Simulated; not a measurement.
C3H9AlO: single-point calculation

- system: C3H9AlO
- method: RKS wB97X-V/cc-pVTZ

The geometry comes from this level: PBE0-D4/def2-TZVP.

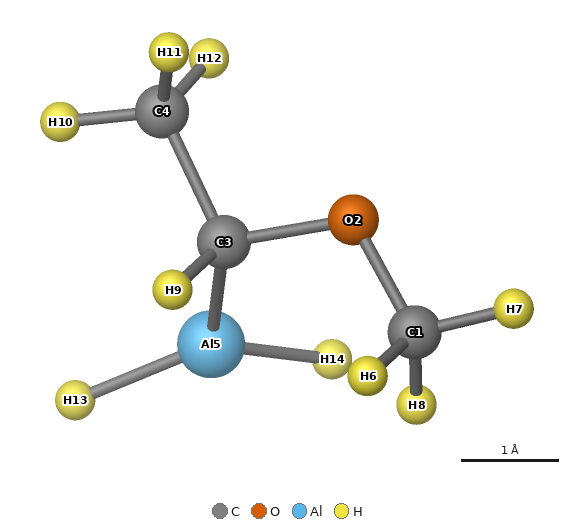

*The structure (ball-and-stick view, seen at a tilt; atoms are numbered from 1 in the order of the input). Sticks mark near contacts.*

### The input
```yaml
crystal:
  periodic: [false, false, false]
  atoms:
    - {symbol: C, position_ang: [-1.585740, -0.566117, 1.118373]}
    - {symbol: O, position_ang: [-0.576596, -1.003921, 0.264322]}
    - {symbol: C, position_ang: [0.464559, -0.043122, 0.124675]}
    - {symbol: C, position_ang: [1.586455, -0.703243, -0.662365]}
    - {symbol: Al, position_ang: [-0.127021, 1.598253, -0.845211]}
    - {symbol: H, position_ang: [-1.211088, -0.390509, 2.137702]}
    - {symbol: H, position_ang: [-2.359658, -1.333798, 1.151522]}
    - {symbol: H, position_ang: [-2.046988, 0.371870, 0.759443]}
    - {symbol: H, position_ang: [0.855149, 0.206197, 1.126666]}
    - {symbol: H, position_ang: [2.445269, -0.031911, -0.751998]}
    - {symbol: H, position_ang: [1.922860, -1.617382, -0.163507]}
    - {symbol: H, position_ang: [1.264012, -0.984106, -1.669650]}
    - {symbol: H, position_ang: [0.817398, 2.880479, -0.852473]}
    - {symbol: H, position_ang: [-1.461610, 1.588110, -1.708599]}
basis:
  gaussian: {orbitals: cc-pVTZ}
hamiltonian: {xc: {name: wB97X-V}}
```

Hardware: 4 threads of INTEL XEON PLATINUM @ 2.30GHz, 23 GiB of memory available, shared host.

Launched with:
```bash
dft run in.yaml --threads 4 --pin off --events-out ev --progress --plain --max-ram 10444MiB
```

### What the program printed
```
Functional definition: wB97X-V
  name "wB97X-V"
  cite "Mardirossian & Head-Gordon, Phys. Chem. Chem. Phys. 16, 9904 (2014) doi:10.1039/C3CP54374A"
  cite "Becke, J. Chem. Phys. 107, 8554 (1997) doi:10.1063/1.475007"
  cite "Vydrov & Van Voorhis, J. Chem. Phys. 133, 244103 (2010) doi:10.1063/1.3521275"
  parameter omega = 0.3/bohr
  parameter cx = 0.167
  parameter cx1 = 0.603
  parameter cx2 = 1.194
  parameter css0 = 0.556
  parameter css1 = -0.257
  parameter cos0 = 1.219
  parameter cos1 = -1.850
  parameter b = 6.0
  parameter c = 0.01
  exchange = spin_sum(e_x_unif_sr(omega)*poly(b97_u_x, 1 - cx, cx1, cx2)) + cx*exact_x_sr(omega) + exact_x_lr(omega)
  correlation = spin_sum(e_c_pw_same_spin*poly(b97_u_same, css0, css1))
      + integral(e_c_pw_opposite_spin*poly(b97_u_opposite, cos0, cos1)) + vv10(b, c)
1481 factors; their error is unknown
396 factors; integrals over basis functions are off by at most 1.4e-5 eV
mean field evaluation 1: about -11895.9389 eV, gradient 4.3e1 eV
mean field evaluation 2: about -11897.4370 eV, gradient 3.8e1 eV
mean field evaluation 4: about -11900.1033 eV, gradient 2.3e0 eV
mean field evaluation 8: about -11900.1267 eV, gradient 1.5e-1 eV
mean field evaluation 16: about -11900.1156 eV, gradient 2.6e-4 eV
mean field -11900.11561211 eV, -437.3211825568 hartree, gradient 2.0e-5 eV, S^2 0.000000; 0 other end points of the search recorded, 0 dependent functions left out
reference -11900.11560955 eV, -437.3211824631 hartree; 24, 24 occupied and 256, 256 virtual orbitals, 1481 factors
Total energy: -11900.11560955 eV, -437.3211824631 hartree
```

### Key numbers

- outcome: converged
- total energy: −11900.1156 eV
- SCF solution under orbital rotations: stable
- wall time: 4.3 s (CPU time 16 s)
- peak memory: 0.78 GiB

Hardware used: 4 threads of Intel Xeon Platinum 8581C. The machine was shared, and the program was a development build.
